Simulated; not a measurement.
# NiTe (P6_3/mmc): one cell, many starting occupations, part 2 of 2

DFT+U has many self-consistent solutions. How far apart do the states of NiTe (P6_3/mmc) lie when only the starting occupations change? Cell and atoms stay fixed.

DFT PBE+U (U_eff = 4 eV on Ni d), plane waves, PAW.

### Step 4. Random orbitals: single harmonics, first filling

The input, input.yaml:

```yaml
crystal:
  lattice:
    - [3.95699875, 0.0, 0.0]
    - [-1.97849938, 3.42686144, 0.0]
    - [0.0, 0.0, 10.70799958]
  atoms:
    - { symbol: Ni, position: [0.0, 0.0, 0.0], spin: 2.0 }
    - { symbol: Ni, position: [0.0, 0.0, 0.25], spin: 2.0 }
    - { symbol: Te, position: [0.3333333333, 0.6666666667, 0.125] }
    - { symbol: Te, position: [0.6666666667, 0.3333333333, 0.375] }
    - { symbol: Ni, position: [0.0, 0.0, 0.5], spin: -2.0 }
    - { symbol: Ni, position: [0.0, 0.0, 0.75], spin: -2.0 }
    - { symbol: Te, position: [0.3333333333, 0.6666666667, 0.625] }
    - { symbol: Te, position: [0.6666666667, 0.3333333333, 0.875] }
basis:
  ecutwfc: 420
  ecutrho_ratio: 4
kpoints:
  mp_grid: { grid: [6, 6, 2] }
hamiltonian:
  xc: pbe
  hubbard:
    sites:
      - { site: 0, l: d, u_eff: 4.0, starting_ns: [{ spin: up, occupation_matrix: s0up }, { spin: down, occupation_matrix: s0down }] }
      - { site: 1, l: d, u_eff: 4.0, starting_ns: [{ spin: up, occupation_matrix: s1up }, { spin: down, occupation_matrix: s1down }] }
      - { site: 4, l: d, u_eff: 4.0, starting_ns: [{ spin: up, occupation_matrix: s4up }, { spin: down, occupation_matrix: s4down }] }
      - { site: 5, l: d, u_eff: 4.0, starting_ns: [{ spin: up, occupation_matrix: s5up }, { spin: down, occupation_matrix: s5down }] }
    occupation_matrices:
      s0up:
        matrix:
          - [0.97, 0.0, 0.0, 0.0, 0.0]
          - [0.0, 0.97, 0.0, 0.0, 0.0]
          - [0.0, 0.0, 0.97, 0.0, 0.0]
          - [0.0, 0.0, 0.0, 0.97, 0.0]
          - [0.0, 0.0, 0.0, 0.0, 0.97]
      s0down:
        matrix:
          - [0.97, 0.0, 0.0, 0.0, 0.0]
          - [0.0, 0.97, 0.0, 0.0, 0.0]
          - [0.0, 0.0, 0.02, 0.0, 0.0]
          - [0.0, 0.0, 0.0, 0.02, 0.0]
          - [0.0, 0.0, 0.0, 0.0, 0.97]
      s1up:
        matrix:
          - [0.97, 0.0, 0.0, 0.0, 0.0]
          - [0.0, 0.97, 0.0, 0.0, 0.0]
          - [0.0, 0.0, 0.97, 0.0, 0.0]
          - [0.0, 0.0, 0.0, 0.97, 0.0]
          - [0.0, 0.0, 0.0, 0.0, 0.97]
      s1down:
        matrix:
          - [0.97, 0.0, 0.0, 0.0, 0.0]
          - [0.0, 0.97, 0.0, 0.0, 0.0]
          - [0.0, 0.0, 0.02, 0.0, 0.0]
          - [0.0, 0.0, 0.0, 0.02, 0.0]
          - [0.0, 0.0, 0.0, 0.0, 0.97]
      s4up:
        matrix:
          - [0.97, 0.0, 0.0, 0.0, 0.0]
          - [0.0, 0.97, 0.0, 0.0, 0.0]
          - [0.0, 0.0, 0.02, 0.0, 0.0]
          - [0.0, 0.0, 0.0, 0.02, 0.0]
          - [0.0, 0.0, 0.0, 0.0, 0.97]
      s4down:
        matrix:
          - [0.97, 0.0, 0.0, 0.0, 0.0]
          - [0.0, 0.97, 0.0, 0.0, 0.0]
          - [0.0, 0.0, 0.97, 0.0, 0.0]
          - [0.0, 0.0, 0.0, 0.97, 0.0]
          - [0.0, 0.0, 0.0, 0.0, 0.97]
      s5up:
        matrix:
          - [0.97, 0.0, 0.0, 0.0, 0.0]
          - [0.0, 0.97, 0.0, 0.0, 0.0]
          - [0.0, 0.0, 0.02, 0.0, 0.0]
          - [0.0, 0.0, 0.0, 0.02, 0.0]
          - [0.0, 0.0, 0.0, 0.0, 0.97]
      s5down:
        matrix:
          - [0.97, 0.0, 0.0, 0.0, 0.0]
          - [0.0, 0.97, 0.0, 0.0, 0.0]
          - [0.0, 0.0, 0.97, 0.0, 0.0]
          - [0.0, 0.0, 0.0, 0.97, 0.0]
          - [0.0, 0.0, 0.0, 0.0, 0.97]
    ns_hold: until_converged
scf:
  occupations: { method: gaussian, width: 0.05 }
  lower_state_search: "off"
  max_iter: 150
output:
  forces: true
  stress: true
  eigenvalues: true
  populations: true
  hubbard:
    sites:
      - { site: 0, l: d }
      - { site: 1, l: d }
      - { site: 4, l: d }
      - { site: 5, l: d }
  write_density: true
  write_potential: true
  elf: true
  volumetric_format: npy
magnetization:
  spin_polarized: true
```

The typed matrices put 0.97 on the chosen orbitals and 0.02 on the others, and are held until the SCF converges, then released.

On the command line:

```sh
$ dft run input.yaml --threads 4 --pin off --max-ram 6144MiB --backend cpu --events-out ev --progress --plain --runs-dir out
```

The program printed, shortened:

```text
Warning: crystal.symmetry: narrowed to the stabiliser of the occupation matrices — unitary ops 12 → 4, anti-unitary 12 → 4; lowered by the specified shells (site 0, l: d), (site 1, l: d), (site 4, l: d), (site 5, l: d); largest admitted image defect 2.8e-9, smallest excluded 7.1e-1 — at a [...]
Warning: RAYON_NUM_THREADS=4 ignored (pool sized by the plan → 4); use --threads N
Ni: projections on atomic orbitals take those of the free atom [Ne] 3s2 3p6 3d8 4s2, of charge +0.00 (hamiltonian.pseudopotentials.projection_atoms); the dataset's partial waves leave at most 1.6e-6 of an orbital's norm unspanned inside its sphere
Te: projections on atomic orbitals take those of the free atom [Kr] 4d10 5s2 5p4, of charge +0.00 (hamiltonian.pseudopotentials.projection_atoms); the dataset's partial waves leave at most 7.8e-6 of an orbital's norm unspanned inside its sphere
[...]
Pseudopotentials: kind: paw
Pseudopotential: Ni, paw, valence charge 18, recommended cutoff 420 eV (normal), Ni.paw
Pseudopotential: Te, paw, valence charge 16, recommended cutoff 420 eV (normal), Te.paw
Functional definition: PBE
[...]
Crystal: 8 atoms, lattice volume = 145.201 Å³
[...]
WARN: hamiltonian.hubbard: on 4 of 8 specified blocks the occupation matrix of this SCF's result fails the test of the specified filling. At site 0 ↓ (sites count from 0 in the list of atoms of the cell that this SCF solves) the least filled combination of the orbitals specified full has [...]
  specified occupation → Ni1 d_3D dn: matrix, ‖Δ‖_F = 1.2419, Tr Δ = -1.5363, displaced = 0.9663, d_λ = 1.1188; orbital distance = 1.4142
  Ni4 d_3D: site group D3d (-3m)
  Ni4 d_3D up     Tr n = 4.4863  λ = 0.811 0.811 0.937 0.964 0.964  [2× yz 0.28 Eg(1.00) | z2 1.00 A1g(1.00) | 2× x2-y2 0.28 Eg(1.00)]
  Ni4 d_3D dn     Tr n = 4.5816  λ = 0.856 0.856 0.938 0.966 0.966  [2× yz 0.27 Eg(1.00) | z2 1.00 A1g(1.00) | 2× x2-y2 0.27 Eg(1.00)]
  specified occupation → Ni4 d_3D up: matrix, ‖Δ‖_F = 1.2419, Tr Δ = -1.5363, displaced = 0.9663, d_λ = 1.1188; orbital distance = 1.4142
  specified occupation → Ni4 d_3D dn: matrix, ‖Δ‖_F = 0.1646, Tr Δ = +0.2684, displaced = 0.1342, d_λ = 0.1646; orbital distance = 0.0000
  Ni5 d_3D: site group D3d (-3m)
  Ni5 d_3D up     Tr n = 4.4863  λ = 0.811 0.811 0.937 0.964 0.964  [2× yz 0.28 Eg(1.00) | z2 1.00 A1g(1.00) | 2× x2-y2 0.28 Eg(1.00)]
  Ni5 d_3D dn     Tr n = 4.5816  λ = 0.856 0.856 0.938 0.966 0.966  [2× yz 0.27 Eg(1.00) | z2 1.00 A1g(1.00) | 2× x2-y2 0.27 Eg(1.00)]
  specified occupation → Ni5 d_3D up: matrix, ‖Δ‖_F = 1.2419, Tr Δ = -1.5363, displaced = 0.9663, d_λ = 1.1188; orbital distance = 1.4142
  specified occupation → Ni5 d_3D dn: matrix, ‖Δ‖_F = 0.1646, Tr Δ = +0.2684, displaced = 0.1342, d_λ = 0.1646; orbital distance = 0.0000
  Tr n, λ and their labels are of the run-group-symmetrised matrices; stabiliser: 24 of 96 elements of G0×{1,Θ} (closed), max defect 3.2e-6 at τ = 1.1e-4
```

Wall time 57 s (4 threads of Arm Neoverse V2, shared host); peak memory 0.86 GiB.

End state: no gap, pressure 2.1 GPa, moments in spheres Ni 0.10, -0.10 μB, largest force component 0.00 eV/Å, 4 symmetry operations imposed. The program reports that the typed filling wasn't kept.

How the shells are filled (orbitals counted by the eigenvalues of the occupation matrices):

```
         shell  channel  electrons  over 0.8  0.2 to 0.8  under 0.2
Ni 3d (atom 1)       up       4.58         5           0          0
Ni 3d (atom 1)     down       4.49         5           0          0
Ni 3d (atom 5)       up       4.49         5           0          0
Ni 3d (atom 5)     down       4.58         5           0          0
```

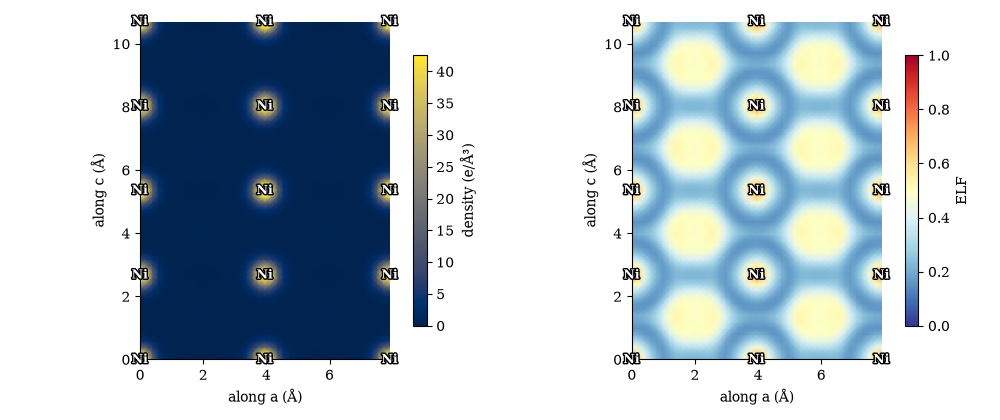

Density (left) and ELF (right) in a lattice plane of the grid's cell (edges 3.96 and 10.71 Å, at 0.000 of the third edge), which holds Ni. Only atoms in the plane are labelled; the density scale stops at 42.53 e/Å³. Both are smooth fields of the valence electrons: close to the nuclei they are not physical.

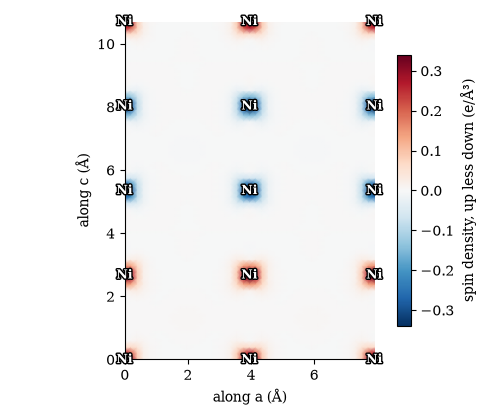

Spin density in a lattice plane of the grid's cell (edges 3.96 and 10.71 Å, at 0.000 of the third edge), which holds Ni.

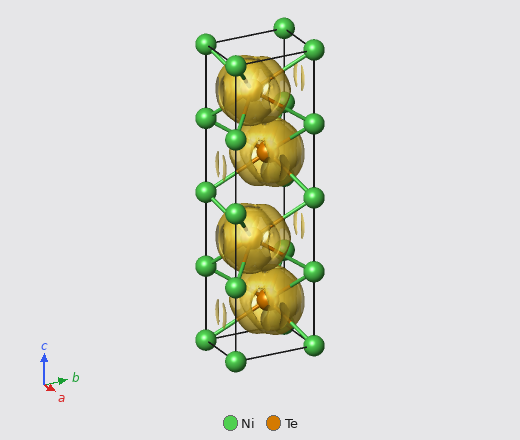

Surface of ELF = 0.50, drawn in one cell.

Outside the cores ELF peaks at 0.57 beside Te, off the lines to its neighbours, 1.3 Å from Te; 0.56 on the Te–Ni line, 1.2 Å from Te.

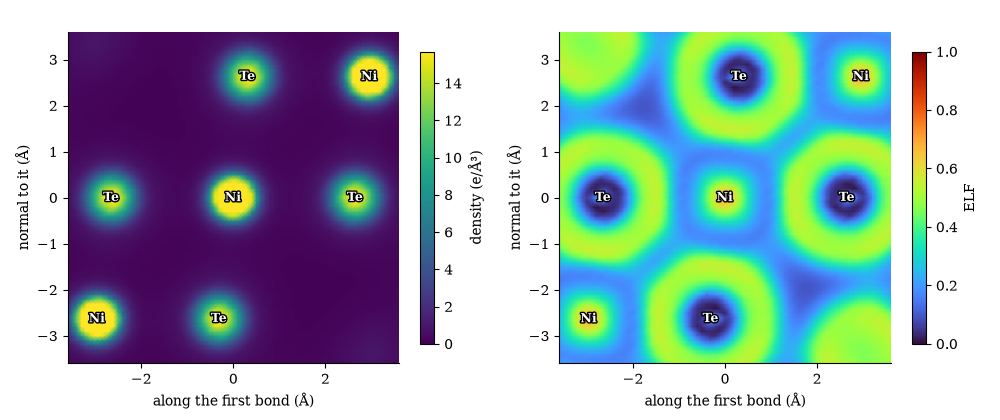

Density and ELF in the plane through atom 1 (Ni) and two of its nearest Te neighbours; the density scale stops at 15.70 e/Å³.

### Step 5. Random orbitals: single harmonics, second filling

The input, input.yaml:

```yaml
crystal:
  lattice:
    - [3.95699875, 0.0, 0.0]
    - [-1.97849938, 3.42686144, 0.0]
    - [0.0, 0.0, 10.70799958]
  atoms:
    - { symbol: Ni, position: [0.0, 0.0, 0.0], spin: 0.3 }
    - { symbol: Ni, position: [0.0, 0.0, 0.25], spin: 0.3 }
    - { symbol: Te, position: [0.3333333333, 0.6666666667, 0.125] }
    - { symbol: Te, position: [0.6666666667, 0.3333333333, 0.375] }
    - { symbol: Ni, position: [0.0, 0.0, 0.5], spin: -0.3 }
    - { symbol: Ni, position: [0.0, 0.0, 0.75], spin: -0.3 }
    - { symbol: Te, position: [0.3333333333, 0.6666666667, 0.625] }
    - { symbol: Te, position: [0.6666666667, 0.3333333333, 0.875] }
basis:
  ecutwfc: 420
  ecutrho_ratio: 4
kpoints:
  mp_grid: { grid: [6, 6, 2] }
hamiltonian:
  xc: pbe
  hubbard:
    sites:
      - { site: 0, l: d, u_eff: 4.0, starting_ns: [{ spin: up, occupation_matrix: s0up }, { spin: down, occupation_matrix: s0down }] }
      - { site: 1, l: d, u_eff: 4.0, starting_ns: [{ spin: up, occupation_matrix: s1up }, { spin: down, occupation_matrix: s1down }] }
      - { site: 4, l: d, u_eff: 4.0, starting_ns: [{ spin: up, occupation_matrix: s4up }, { spin: down, occupation_matrix: s4down }] }
      - { site: 5, l: d, u_eff: 4.0, starting_ns: [{ spin: up, occupation_matrix: s5up }, { spin: down, occupation_matrix: s5down }] }
    occupation_matrices:
      s0up:
        matrix:
          - [0.97, 0.0, 0.0, 0.0, 0.0]
          - [0.0, 0.97, 0.0, 0.0, 0.0]
          - [0.0, 0.0, 0.97, 0.0, 0.0]
          - [0.0, 0.0, 0.0, 0.97, 0.0]
          - [0.0, 0.0, 0.0, 0.0, 0.02]
      s0down:
        matrix:
          - [0.97, 0.0, 0.0, 0.0, 0.0]
          - [0.0, 0.02, 0.0, 0.0, 0.0]
          - [0.0, 0.0, 0.97, 0.0, 0.0]
          - [0.0, 0.0, 0.0, 0.97, 0.0]
          - [0.0, 0.0, 0.0, 0.0, 0.97]
      s1up:
        matrix:
          - [0.97, 0.0, 0.0, 0.0, 0.0]
          - [0.0, 0.97, 0.0, 0.0, 0.0]
          - [0.0, 0.0, 0.97, 0.0, 0.0]
          - [0.0, 0.0, 0.0, 0.97, 0.0]
          - [0.0, 0.0, 0.0, 0.0, 0.02]
      s1down:
        matrix:
          - [0.97, 0.0, 0.0, 0.0, 0.0]
          - [0.0, 0.02, 0.0, 0.0, 0.0]
          - [0.0, 0.0, 0.97, 0.0, 0.0]
          - [0.0, 0.0, 0.0, 0.97, 0.0]
          - [0.0, 0.0, 0.0, 0.0, 0.97]
      s4up:
        matrix:
          - [0.97, 0.0, 0.0, 0.0, 0.0]
          - [0.0, 0.02, 0.0, 0.0, 0.0]
          - [0.0, 0.0, 0.97, 0.0, 0.0]
          - [0.0, 0.0, 0.0, 0.97, 0.0]
          - [0.0, 0.0, 0.0, 0.0, 0.97]
      s4down:
        matrix:
          - [0.97, 0.0, 0.0, 0.0, 0.0]
          - [0.0, 0.97, 0.0, 0.0, 0.0]
          - [0.0, 0.0, 0.97, 0.0, 0.0]
          - [0.0, 0.0, 0.0, 0.97, 0.0]
          - [0.0, 0.0, 0.0, 0.0, 0.02]
      s5up:
        matrix:
          - [0.97, 0.0, 0.0, 0.0, 0.0]
          - [0.0, 0.02, 0.0, 0.0, 0.0]
          - [0.0, 0.0, 0.97, 0.0, 0.0]
          - [0.0, 0.0, 0.0, 0.97, 0.0]
          - [0.0, 0.0, 0.0, 0.0, 0.97]
      s5down:
        matrix:
          - [0.97, 0.0, 0.0, 0.0, 0.0]
          - [0.0, 0.97, 0.0, 0.0, 0.0]
          - [0.0, 0.0, 0.97, 0.0, 0.0]
          - [0.0, 0.0, 0.0, 0.97, 0.0]
          - [0.0, 0.0, 0.0, 0.0, 0.02]
    ns_hold: { iters: 12 }
scf:
  occupations: { method: gaussian, width: 0.05 }
  lower_state_search: "off"
  max_iter: 150
output:
  forces: true
  stress: true
  eigenvalues: true
  populations: true
  hubbard:
    sites:
      - { site: 0, l: d }
      - { site: 1, l: d }
      - { site: 4, l: d }
      - { site: 5, l: d }
magnetization:
  spin_polarized: true
```

The typed matrices put 0.97 on the chosen orbitals and 0.02 on the others, and are held for 12 cycles.

On the command line:

```sh
$ dft run input.yaml --threads 4 --pin off --max-ram 6144MiB --backend cpu --events-out ev --progress --plain --runs-dir out
```

The program printed, shortened:

```text
Warning: crystal.symmetry: narrowed to the stabiliser of the occupation matrices — unitary ops 12 → 4, anti-unitary 12 → 4; lowered by the specified shells (site 0, l: d), (site 1, l: d), (site 4, l: d), (site 5, l: d); largest admitted image defect 2.8e-9, smallest excluded 7.1e-1 — at a [...]
Warning: RAYON_NUM_THREADS=4 ignored (pool sized by the plan → 4); use --threads N
Ni: projections on atomic orbitals take those of the free atom [Ne] 3s2 3p6 3d8 4s2, of charge +0.00 (hamiltonian.pseudopotentials.projection_atoms); the dataset's partial waves leave at most 1.6e-6 of an orbital's norm unspanned inside its sphere
Te: projections on atomic orbitals take those of the free atom [Kr] 4d10 5s2 5p4, of charge +0.00 (hamiltonian.pseudopotentials.projection_atoms); the dataset's partial waves leave at most 7.8e-6 of an orbital's norm unspanned inside its sphere
[...]
[... 4 set-up lines as earlier in the session ...]
[...]
Crystal: 8 atoms, lattice volume = 145.201 Å³
[...]
WARN: hamiltonian.hubbard: on 8 of 8 specified blocks the occupation matrix of this SCF's result fails the test of the specified filling. At site 0 ↑ (sites count from 0 in the list of atoms of the cell that this SCF solves) the least filled combination of the orbitals specified full has [...]
  specified occupation → Ni1 d_3D dn: matrix, ‖Δ‖_F = 0.8814, Tr Δ = -0.5863, displaced = 0.5696, d_λ = 0.8073; orbital distance = 0.9647
  Ni4 d_3D: site group D3d (-3m)
  Ni4 d_3D up     Tr n = 4.4863  λ = 0.811 0.811 0.937 0.964 0.964  [2× yz 0.28 Eg(1.00) | z2 1.00 A1g(1.00) | 2× x2-y2 0.28 Eg(1.00)]
  Ni4 d_3D dn     Tr n = 4.5816  λ = 0.856 0.856 0.938 0.966 0.966  [2× yz 0.27 Eg(1.00) | z2 1.00 A1g(1.00) | 2× x2-y2 0.27 Eg(1.00)]
  specified occupation → Ni4 d_3D up: matrix, ‖Δ‖_F = 0.8814, Tr Δ = -0.5863, displaced = 0.5696, d_λ = 0.8073; orbital distance = 0.9647
  specified occupation → Ni4 d_3D dn: matrix, ‖Δ‖_F = 0.9079, Tr Δ = -0.6816, displaced = 0.5569, d_λ = 0.8443; orbital distance = 1.0163
  Ni5 d_3D: site group D3d (-3m)
  Ni5 d_3D up     Tr n = 4.4863  λ = 0.811 0.811 0.937 0.964 0.964  [2× yz 0.28 Eg(1.00) | z2 1.00 A1g(1.00) | 2× x2-y2 0.28 Eg(1.00)]
  Ni5 d_3D dn     Tr n = 4.5816  λ = 0.856 0.856 0.938 0.966 0.966  [2× yz 0.27 Eg(1.00) | z2 1.00 A1g(1.00) | 2× x2-y2 0.27 Eg(1.00)]
  specified occupation → Ni5 d_3D up: matrix, ‖Δ‖_F = 0.8814, Tr Δ = -0.5863, displaced = 0.5696, d_λ = 0.8073; orbital distance = 0.9647
  specified occupation → Ni5 d_3D dn: matrix, ‖Δ‖_F = 0.9079, Tr Δ = -0.6816, displaced = 0.5569, d_λ = 0.8443; orbital distance = 1.0163
  Tr n, λ and their labels are of the run-group-symmetrised matrices; stabiliser: 24 of 96 elements of G0×{1,Θ} (closed), max defect 2.8e-6 at τ = 4.6e-4
```

It took 36 s on 4 threads of Arm Neoverse V2, shared host; peak memory 0.83 GiB.

It ends with no gap, pressure 2.1 GPa, moments in spheres Ni 0.10, -0.10 μB, largest force component 0.00 eV/Å, 4 symmetry operations imposed. The program reports that the typed filling wasn't kept.

The shells' filling, with natural orbitals sorted by occupation:

```
         shell  channel  electrons  over 0.8  0.2 to 0.8  under 0.2
Ni 3d (atom 1)       up       4.58         5           0          0
Ni 3d (atom 1)     down       4.49         5           0          0
Ni 3d (atom 5)       up       4.49         5           0          0
Ni 3d (atom 5)     down       4.58         5           0          0
```

### Step 6. The states in order of energy

What follows sums up all 2 parts.

Energies count from the lowest free state and have the smearing extrapolated to zero.

| start | energy (meV/atom) | gap (eV) | pressure (GPa) | largest moment (μB) | SCF cycles | time |
| --- | --- | --- | --- | --- | --- | --- |
| random orbitals: single harmonics, first filling | 0.0 | metal | 2.1 | 0.10 | 42 | 57 s |
| random orbitals: single harmonics, second filling | 0.0 | metal | 2.1 | 0.10 | 36 | 36 s |
| natural orbitals of the symmetric run, filled by rank | 0.0 | metal | 2.1 | 0.10 | 34 | 40 s |
| from atoms, symmetry kept, no search | 0.0 | metal | 2.1 | 0.10 | 17 | 11 s |

The 4 free runs end within about 1 meV/atom of each other. The lowest state found need not be the ground state, and the geometry wasn't relaxed for any of them.
